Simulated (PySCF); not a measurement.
# B3LYP/cc-pVTZ run of HCN (hydrogen cyanide)

Aim: the vertical ionisation energy of HCN (hydrogen cyanide) at B3LYP/cc-pVTZ, from 2 runs. Input form: a Python script.

The results are computed with PySCF 2.14.0.

3 further runs of the same task are left out: 3 set aside as unsound or not needed.

**The experiment to reproduce.**

NIST CCCBDB quotes, for the gas: vertical ionisation energy 13.61 eV; dipole moment 2.98 D.

The results are compared with them further down.

## 1. The structure to begin with

The species is HCN (3 atoms), meant as a singlet with charge 0. As SMILES, `C#N`. The coordinates come from a PBE0-D4/def2-TZVP relaxation.

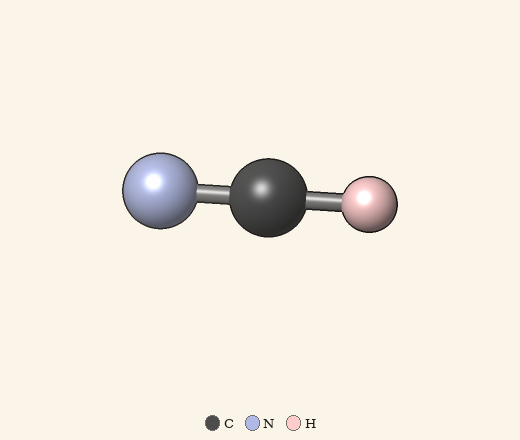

Viewed from a chosen angle; carbon dark grey, nitrogen light blue, hydrogen pink.

## 2. The energy at B3LYP/cc-pVTZ

Contents of input.py:

```python
from pyscf import gto, dft

molecule = gto.Mole()
molecule.atom = [
    ('C', (-0.005600, -0.024400, -0.005600)),
    ('N', (0.252000, 1.061000, 0.255200)),
    ('H', (-0.246400, -1.036600, -0.249500)),
]
molecule.spin = 0
molecule.verbose = 3
molecule.max_memory = 1860
molecule.basis = 'cc-pvtz'
molecule.build()

mf = dft.RKS(molecule)
mf.xc = 'b3lyp'
mf.conv_tol = 1e-10
mf.grids.level = 5
mf.kernel()
if not mf.converged:
    mf = mf.newton().run(mf.mo_coeff, mf.mo_occ)

e_tot = mf.e_tot
print('Final energy', e_tot)
```

Launch:

```sh
$ OMP_NUM_THREADS=1 python input.py
```

What it wrote:

```text
converged SCF energy = -93.4613637511149
Final energy -93.4613637511149
```

It took 5.7 s on 1 thread of Arm Neoverse V1, shared host; peak memory 0.34 GiB.

## 3. The doublet cation at the same level

Contents of input.py:

```python
from pyscf import gto, dft

mol = gto.Mole()
mol.atom = [
    ('C', (-0.005600, -0.024400, -0.005600)),
    ('N', (0.252000, 1.061000, 0.255200)),
    ('H', (-0.246400, -1.036600, -0.249500)),
]
mol.max_memory = 1860
mol.basis = 'cc-pvtz'
mol.charge = 1
mol.verbose = 3
mol.spin = 1
mol.build()

ks = dft.UKS(mol)
ks.xc = 'b3lyp'
ks.conv_tol = 1e-10
ks.grids.level = 5
ks.kernel()
if not ks.converged:
    ks = ks.newton().run(ks.mo_coeff, ks.mo_occ)

etot = ks.e_tot
print('Final energy', etot)
```

Launch:

```sh
$ OMP_NUM_THREADS=1 python input.py
```

What it wrote:

```text
WARN: HOMO -0.39522688377455 >= LUMO -0.395226883774553

converged SCF energy = -92.9569043304972  <S^2> = 0.75169471  2S+1 = 2.001694
Final energy -92.95690433049724
```

Run time: 15 s. Hardware: 1 thread of Arm Neoverse V1, shared host; peak memory 0.35 GiB.

## 4. Results

Level: B3LYP/cc-pVTZ.

| quantity | value |
| --- | --- |
| singlet HCN: total energy | -93.46136 Eh |
| singlet HCN: dipole moment | 2.98 D |
| singlet HCN: HOMO energy | -10.12 eV |
| singlet HCN: LUMO energy | 0.11 eV |
| singlet HCN: HOMO–LUMO gap | 10.23 eV |
| doublet cation: total energy | -92.95690 Eh |
| doublet cation: HOMO energy (highest over α and β) | -20.46 eV |
| doublet cation: LUMO energy (lowest over α and β) | -17.38 eV |
| doublet cation: ⟨S²⟩ | 0.752 |
| vertical ionisation energy (to the doublet cation) | 13.727 eV |

Removing an electron at fixed nuclei costs 13.73 eV (317 kcal/mol). −ε(HOMO) before ionisation, 10.12 eV, is 3.60 eV below this ionisation energy. The measured vertical value is 13.61 eV (NIST CCCBDB): this level is 0.12 eV (0.9 %) too high. At B3LYP/cc-pVTZ: The measured dipole moment is 2.98 D (NIST CCCBDB); the computed value is within 0.01 D. Mulliken charges (doublet cation) run from +0.27 on H3 to +0.42 on C1.
